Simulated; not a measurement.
## Run report: H3S3 (charge +1), geometry relaxation

System: H3S3, charge +1.
Method: RKS PBE0-D4/def2-TZVP.

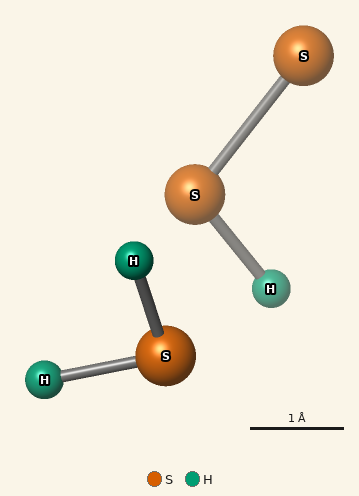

*The starting structure (ball-and-stick view, seen at a tilt).*

Bond lengths as drawn: H–S 1.37 to 1.40 Å and S–S 1.93 Å.

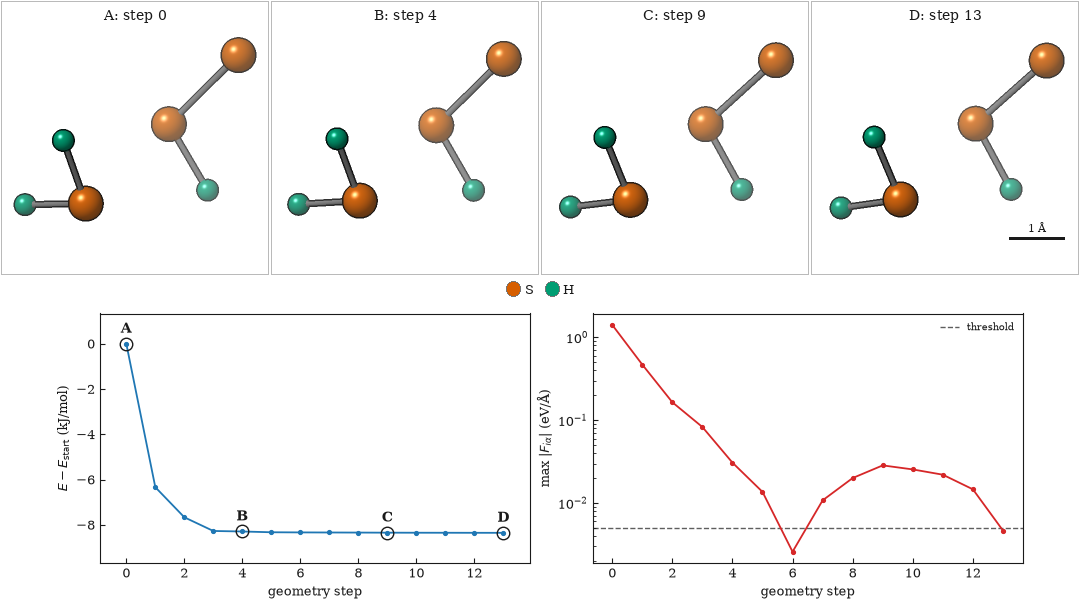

*Frames of the relaxation (ball-and-stick view, seen at a tilt) above the curves, on which the letters mark them (the first geometry is step 0 here and step 1 in the log).*

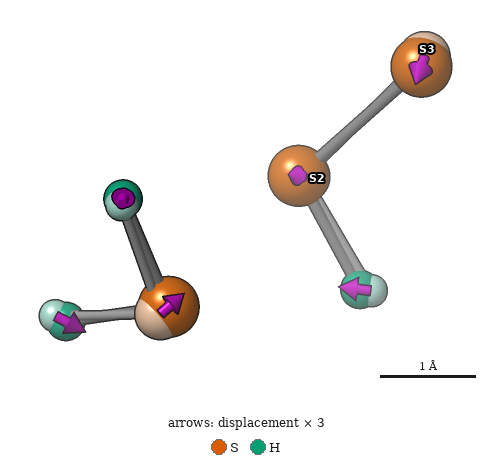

*Start (faint) and end (solid) with the displacements as pink arrows, magnified 3 times (ball-and-stick view, seen at a tilt). The two geometries are laid on each other by the best rigid fit.*

After 13 geometry steps the energy has fallen by 8.35 kJ/mol. The largest force component goes from 1.4 to 0.0047 eV/Å. The largest moves after the best rigid fit, 0.13 Å, are those of S3, H4 and H5. By element the largest moves are H 0.13 Å, S 0.12 Å. Distances before and after: S2–S3 1.926 → 1.878 Å, S2–H5 1.397 → 1.368 Å, S1–H4 1.370 → 1.350 Å. (Atoms are counted from 1 in the order of the input.)

These pictures come from the run below.

**Input**
```yaml
crystal:
  periodic: [false, false, false]
  atoms:
    - {symbol: S, position_ang: [-1.558262, -0.767989, -1.108770]}
    - {symbol: S, position_ang: [0.165385, 1.008274, 0.177057]}
    - {symbol: S, position_ang: [0.404164, 0.753733, 2.071398]}
    - {symbol: H, position_ang: [-2.007329, 0.183408, -1.986402]}
    - {symbol: H, position_ang: [1.149422, 0.215340, -0.418910]}
    - {symbol: H, position_ang: [-2.561725, -0.496394, -0.217728]}
basis:
  gaussian: {orbitals: def2-TZVP}
total_charge: 1
hamiltonian: {xc: pbe0, dispersion: d4}
relax: {f_tol: 0.005, max_steps: 200}
```

Run as:
```bash
dft run in.yaml --threads 2 --pin off --events-out ev --progress --plain --max-ram 4352MiB
```

**Output**
```
Functional definition: PBE0
  name "PBE0"
  cite "Adamo & Barone, J. Chem. Phys. 110, 6158 (1999) doi:10.1063/1.478522"
  cite "Perdew, Burke & Ernzerhof, Phys. Rev. Lett. 77, 3865 (1996) doi:10.1103/PhysRevLett.77.3865"
  parent pbe
  parameter a = 0.25
  parameter kappa = 0.804
  parameter beta = 0.06672455060314922
  exchange = (1 - a)*pbe_x(kappa = kappa, mu = beta*pi^2/3) + a*exact_x
  correlation = pbe_c(beta = beta)
945 factors; their error is unknown
mean field evaluation 1: about -32534.3556 eV, gradient 2.3e1 eV
mean field evaluation 2: about -32534.6057 eV, gradient 2.1e1 eV
mean field evaluation 4: about -32535.6333 eV, gradient 3.1e0 eV
mean field evaluation 8: about -32535.7293 eV, gradient 1.4e-1 eV
mean field evaluation 16: about -32535.7293 eV, gradient 1.3e-4 eV
mean field -32535.72928628 eV, -1195.6659977615 hartree, gradient 2.9e-5 eV, S^2 0.000000; 0 other end points of the search recorded, 0 dependent functions left out
the calculation of the forces begins
reference -32535.72931294 eV, -1195.6659987411 hartree; 25, 25 occupied and 104, 104 virtual orbitals, 945 factors
relax step   1: F+E_penalty+E_count = -32535.83638484 eV  Δ(F+E_penalty+E_count) = +0.000e0 eV  max|allowed force component| = 1.418e0 eV/Å  Δτ_max = 0.0000 Å  (29 SCF iters, accepted)
these checks for a lower state are left out or cut short: starts, cluster_reference, orbital_swaps, neighbouring_geometries, increment
945 factors; their error is unknown
mean field -32535.78845744 eV, -1195.6681722616 hartree, gradient 1.6e-5 eV, S^2 0.000000; 0 other end points of the search recorded, 0 dependent functions left out
[... from here on the field's lines of each further geometry are left out, up to the last ...]
relax step   2: F+E_penalty+E_count = -32535.90203591 eV  Δ(F+E_penalty+E_count) = -6.565e-2 eV  max|allowed force component| = 4.702e-1 eV/Å  Δτ_max = 0.1496 Å  (35 SCF iters, accepted)
relax step   3: F+E_penalty+E_count = -32535.91580871 eV  Δ(F+E_penalty+E_count) = -1.377e-2 eV  max|allowed force component| = 1.650e-1 eV/Å  Δτ_max = 0.0883 Å  (35 SCF iters, accepted)
relax step   4: F+E_penalty+E_count = -32535.92207733 eV  Δ(F+E_penalty+E_count) = -6.269e-3 eV  max|allowed force component| = 8.288e-2 eV/Å  Δτ_max = 0.0336 Å  (33 SCF iters, accepted)
relax step   5: F+E_penalty+E_count = -32535.92231192 eV  Δ(F+E_penalty+E_count) = -2.346e-4 eV  max|allowed force component| = 3.079e-2 eV/Å  Δτ_max = 0.0157 Å  (33 SCF iters, accepted)
relax step   6: F+E_penalty+E_count = -32535.92266806 eV  Δ(F+E_penalty+E_count) = -3.561e-4 eV  max|allowed force component| = 1.366e-2 eV/Å  Δτ_max = 0.0121 Å  (33 SCF iters, accepted)
relax step   7: F+E_penalty+E_count = -32535.92273300 eV  Δ(F+E_penalty+E_count) = -6.493e-5 eV  max|allowed force component| = 2.587e-3 eV/Å  Δτ_max = 0.0068 Å  (34 SCF iters, accepted)
relax step   8: F+E_penalty+E_count = -32535.92277054 eV  Δ(F+E_penalty+E_count) = -3.754e-5 eV  max|allowed force component| = 1.079e-2 eV/Å  Δτ_max = 0.0099 Å  (34 SCF iters, accepted)
relax step   9: F+E_penalty+E_count = -32535.92281064 eV  Δ(F+E_penalty+E_count) = -4.010e-5 eV  max|allowed force component| = 2.007e-2 eV/Å  Δτ_max = 0.0143 Å  (33 SCF iters, accepted)
relax step  10: F+E_penalty+E_count = -32535.92285404 eV  Δ(F+E_penalty+E_count) = -4.340e-5 eV  max|allowed force component| = 2.853e-2 eV/Å  Δτ_max = 0.0167 Å  (33 SCF iters, accepted)
relax step  11: F+E_penalty+E_count = -32535.92287890 eV  Δ(F+E_penalty+E_count) = -2.486e-5 eV  max|allowed force component| = 2.549e-2 eV/Å  Δτ_max = 0.0093 Å  (33 SCF iters, accepted)
relax step  12: F+E_penalty+E_count = -32535.92289449 eV  Δ(F+E_penalty+E_count) = -1.559e-5 eV  max|allowed force component| = 2.201e-2 eV/Å  Δτ_max = 0.0082 Å  (34 SCF iters, accepted)
relax step  13: F+E_penalty+E_count = -32535.92291506 eV  Δ(F+E_penalty+E_count) = -2.057e-5 eV  max|allowed force component| = 1.466e-2 eV/Å  Δτ_max = 0.0026 Å  (25 SCF iters, accepted)
the calculation of the forces begins
reference -32535.81081185 eV, -1195.6689937707 hartree; 25, 25 occupied and 104, 104 virtual orbitals, 945 factors
relax step  14: F+E_penalty+E_count = -32535.92292573 eV  Δ(F+E_penalty+E_count) = -1.067e-5 eV  max|allowed force component| = 4.666e-3 eV/Å  Δτ_max = 0.0025 Å  (26 SCF iters, accepted)
945 factors; their error is unknown
mean field -32535.81078563 eV, -1195.6689928073 hartree, gradient 1.8e-5 eV, S^2 0.000000; 1 other end points of the search recorded, 0 dependent functions left out
the calculation of the forces begins
reference -32535.81081185 eV, -1195.6689937707 hartree; 25, 25 occupied and 104, 104 virtual orbitals, 945 factors
Total energy: -32535.92295195 eV, -1195.6731148435 hartree
Atom 0 at    -1.502584    -0.736904    -1.011659 Å, force    -0.002791     0.002864    -0.000472 eV/Å
Atom 1 at     0.086135     0.985404     0.172324 Å, force     0.003492    -0.003076     0.002410 eV/Å
Atom 2 at     0.374819     0.657878     1.999249 Å, force    -0.000213     0.000715    -0.004666 eV/Å
Atom 3 at    -1.899362     0.121545    -1.975367 Å, force     0.000594    -0.002511     0.003455 eV/Å
Atom 4 at     1.053267     0.263569    -0.472668 Å, force    -0.002500     0.002462     0.002319 eV/Å
Atom 5 at    -2.520620    -0.395119    -0.195234 Å, force     0.001418    -0.000454    -0.003047 eV/Å
Dipole moment:    -0.242450    -0.025520    -0.532826 e Å
```

**Trajectory as extended XYZ (Å, eV, eV/Å), 14 frames, from step=1 to step=14**
```
6
Properties=species:S:1:pos:R:3:forces:R:3 step=1 energy=-32535.83638
S    -1.5583   -0.7680   -1.1088   -0.3487   0.6546   0.1557
S     0.1654    1.0083    0.1771    0.3780  -0.6261   0.9040
S     0.4042    0.7537    2.0714   -0.1355   0.1206  -1.4182
H    -2.0073    0.1834   -1.9864    0.1813  -0.3586   0.3173
H     1.1494    0.2153   -0.4189   -0.4610   0.3182   0.3585
H    -2.5617   -0.4964   -0.2177    0.3858  -0.1088  -0.3173
6
Properties=species:S:1:pos:R:3:forces:R:3 step=2 energy=-32535.90204
S    -1.4597   -0.7178   -1.0454   -0.3406   0.1589  -0.0460
S     0.0725    0.9895    0.1217    0.4702  -0.3674  -0.1138
S     0.3200    0.7042    1.9581   -0.0953   0.1024   0.2658
H    -1.9175    0.2133   -1.9203    0.0340  -0.1645   0.0831
H     1.0325    0.1714   -0.4366   -0.1827   0.3269  -0.0649
H    -2.4561   -0.4643   -0.1609    0.1144  -0.0563  -0.1242
6
Properties=species:S:1:pos:R:3:forces:R:3 step=3 energy=-32535.91581
S    -1.4906   -0.7062   -1.0432   -0.1315  -0.0828  -0.0834
S     0.1123    0.9626    0.1459    0.1141   0.1650  -0.0602
S     0.3343    0.7092    1.9924   -0.0058  -0.0573   0.0461
H    -1.9667    0.1736   -1.9555    0.0757  -0.0302   0.0738
H     1.1077    0.2176   -0.4382   -0.1397  -0.0077   0.0307
H    -2.5054   -0.4605   -0.1847    0.0872   0.0129  -0.0069
6
Properties=species:S:1:pos:R:3:forces:R:3 step=4 energy=-32535.92208
S    -1.4908   -0.7241   -1.0525   -0.0829   0.0505  -0.0054
S     0.1056    0.9751    0.1435    0.0796  -0.0186   0.0146
S     0.3290    0.7082    1.9910   -0.0107  -0.0068  -0.0523
H    -1.9465    0.1850   -1.9446    0.0291  -0.0504   0.0425
H     1.0769    0.2064   -0.4457   -0.0612   0.0410   0.0370
H    -2.4825   -0.4543   -0.1751    0.0461  -0.0157  -0.0364
6
Properties=species:S:1:pos:R:3:forces:R:3 step=5 energy=-32535.92231
S    -1.4881   -0.7187   -1.0479   -0.0308   0.0080  -0.0047
S     0.1160    0.9860    0.1478   -0.0263  -0.0145  -0.0246
S     0.3301    0.7012    1.9914    0.0124  -0.0004   0.0127
H    -1.9512    0.1740   -1.9486    0.0157  -0.0006  -0.0061
H     1.0710    0.2067   -0.4462    0.0117   0.0094   0.0142
H    -2.4862   -0.4529   -0.1799    0.0172  -0.0019   0.0085
6
Properties=species:S:1:pos:R:3:forces:R:3 step=6 energy=-32535.92267
S    -1.4932   -0.7237   -1.0459    0.0043  -0.0137   0.0048
S     0.1062    0.9808    0.1499    0.0056   0.0065  -0.0106
S     0.3357    0.6954    1.9921   -0.0009  -0.0057   0.0026
H    -1.9429    0.1678   -1.9542    0.0000   0.0062   0.0015
H     1.0711    0.2171   -0.4483   -0.0022   0.0039   0.0032
H    -2.4852   -0.4411   -0.1770   -0.0068   0.0028  -0.0014
6
Properties=species:S:1:pos:R:3:forces:R:3 step=7 energy=-32535.92273
S    -1.4943   -0.7262   -1.0417   -0.0014   0.0003   0.0009
S     0.1045    0.9818    0.1509   -0.0008   0.0002  -0.0002
S     0.3380    0.6903    1.9918    0.0007  -0.0001   0.0024
H    -1.9378    0.1635   -1.9551    0.0023  -0.0007   0.0006
H     1.0705    0.2227   -0.4508    0.0008   0.0004  -0.0026
H    -2.4891   -0.4357   -0.1784   -0.0015  -0.0002  -0.0011
6
Properties=species:S:1:pos:R:3:forces:R:3 step=8 energy=-32535.92277
S    -1.4961   -0.7291   -1.0365   -0.0038   0.0086  -0.0005
S     0.1013    0.9822    0.1534   -0.0043  -0.0008   0.0108
S     0.3428    0.6840    1.9924    0.0008   0.0032  -0.0018
H    -1.9310    0.1568   -1.9579    0.0030  -0.0049   0.0007
H     1.0690    0.2305   -0.4543    0.0025  -0.0038  -0.0071
H    -2.4943   -0.4280   -0.1805    0.0018  -0.0023  -0.0022
6
Properties=species:S:1:pos:R:3:forces:R:3 step=9 energy=-32535.92281
S    -1.4983   -0.7325   -1.0295   -0.0113   0.0179   0.0008
S     0.0969    0.9831    0.1583   -0.0075  -0.0005   0.0201
S     0.3517    0.6759    1.9941   -0.0006   0.0051  -0.0069
H    -1.9221    0.1467   -1.9627    0.0054  -0.0091   0.0022
H     1.0653    0.2408   -0.4591    0.0062  -0.0074  -0.0113
H    -2.5020   -0.4177   -0.1845    0.0077  -0.0060  -0.0049
6
Properties=species:S:1:pos:R:3:forces:R:3 step=10 energy=-32535.92285
S    -1.5007   -0.7355   -1.0212   -0.0211   0.0239   0.0003
S     0.0918    0.9839    0.1646   -0.0037  -0.0005   0.0285
S     0.3637    0.6678    1.9968   -0.0035   0.0055  -0.0172
H    -1.9113    0.1353   -1.9686    0.0078  -0.0142   0.0086
H     1.0605    0.2521   -0.4649    0.0044  -0.0070  -0.0103
H    -2.5122   -0.4073   -0.1901    0.0160  -0.0077  -0.0100
6
Properties=species:S:1:pos:R:3:forces:R:3 step=11 energy=-32535.92288
S    -1.5012   -0.7364   -1.0170   -0.0209   0.0230   0.0008
S     0.0885    0.9851    0.1683    0.0058  -0.0111   0.0255
S     0.3697    0.6636    1.9982   -0.0053   0.0064  -0.0215
H    -1.9047    0.1296   -1.9719    0.0050  -0.0144   0.0126
H     1.0553    0.2564   -0.4686    0.0018   0.0025  -0.0041
H    -2.5158   -0.4020   -0.1922    0.0137  -0.0064  -0.0133
6
Properties=species:S:1:pos:R:3:forces:R:3 step=12 energy=-32535.92289
S    -1.5027   -0.7358   -1.0124   -0.0109   0.0048  -0.0060
S     0.0871    0.9851    0.1717    0.0100  -0.0032   0.0195
S     0.3755    0.6602    1.9998   -0.0043   0.0024  -0.0220
H    -1.9005    0.1236   -1.9754    0.0026  -0.0090   0.0148
H     1.0547    0.2620   -0.4714   -0.0078   0.0032   0.0030
H    -2.5225   -0.3987   -0.1956    0.0104   0.0019  -0.0093
6
Properties=species:S:1:pos:R:3:forces:R:3 step=13 energy=-32535.92291
S    -1.5024   -0.7363   -1.0128   -0.0074   0.0060  -0.0028
S     0.0869    0.9852    0.1714    0.0067  -0.0048   0.0124
S     0.3739    0.6595    1.9992   -0.0022   0.0023  -0.0147
H    -1.9007    0.1236   -1.9749    0.0015  -0.0066   0.0096
H     1.0543    0.2619   -0.4717   -0.0047   0.0031   0.0026
H    -2.5203   -0.3975   -0.1946    0.0060   0.0000  -0.0071
6
Properties=species:S:1:pos:R:3:forces:R:3 step=14 energy=-32535.92293
S    -1.5026   -0.7369   -1.0117   -0.0028   0.0029  -0.0005
S     0.0861    0.9854    0.1723    0.0035  -0.0031   0.0024
S     0.3748    0.6579    1.9992   -0.0002   0.0007  -0.0047
H    -1.8994    0.1215   -1.9754    0.0006  -0.0025   0.0035
H     1.0533    0.2636   -0.4727   -0.0025   0.0025   0.0023
H    -2.5206   -0.3951   -0.1952    0.0014  -0.0005  -0.0030
```

**Results in brief**

| quantity | value |
| --- | --- |
| outcome | converged |
| total energy | −32535.9230 eV |
| mean-field energy | −32535.8108 eV |
| dispersion energy | −0.1121 eV |
| SCF solution under orbital rotations | stable |
| largest force (length of the vector) at the end | 0.005 eV/Å |
| hardware | 2 threads of Arm Neoverse V2, 23 GiB of memory available, shared host |
| wall time | 33 s (CPU time 63 s) |
| peak memory | 0.26 GiB |
